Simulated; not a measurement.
# How the atoms sit in Al₂ZnTe₄

Al₂ZnTe₄, tetragonal, space group I4̄ (No. 82), with a = 6.087 Å and c = 11.984 Å. This is the relaxed structure, by PBE.

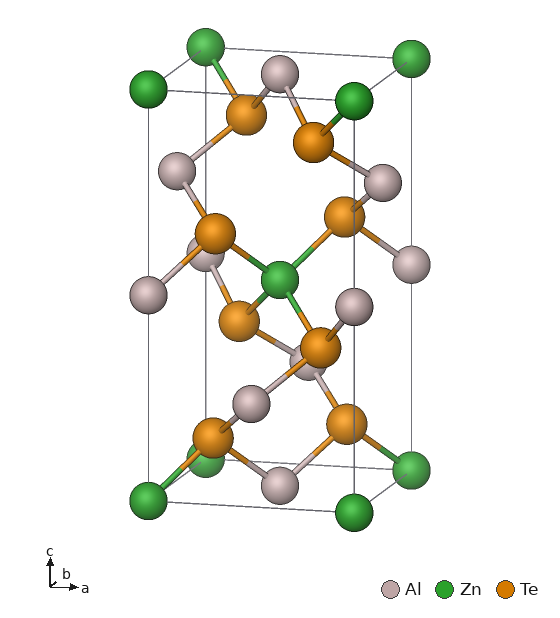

An atom on a face belongs half to this cell, one on an edge a quarter and one at a corner an eighth, since the neighbouring cells share it. That gives:

| element | place | drawn | share of each | atoms |
| --- | --- | --- | --- | --- |
| Al | on an edge | 4 | 1/4 | 1 |
| Al | on a face | 6 | 1/2 | 3 |
| Zn | at a corner | 8 | 1/8 | 1 |
| Zn | inside | 1 | 1 | 1 |
| Te | inside | 8 | 1 | 8 |

So the cell holds 4 Al, 2 Zn and 8 Te, which is two formula units of Al₂ZnTe₄.

Its volume is 443.95 Å³ and the atoms in it weigh 1259.49 u, so the density is 1259.49 × 1.6605 / 443.95 = 4.71 g/cm³.

The structure is taken as given: this run doesn't tell whether it is the form that the compound takes at room conditions.

Cost of the run (cell relaxation, PBE, Al2ZnTe4, 7 atoms, k-mesh 6×6×6, cutoff 420 eV): 2.6 min of wall time on 1 thread of Arm Neoverse V1, shared host.
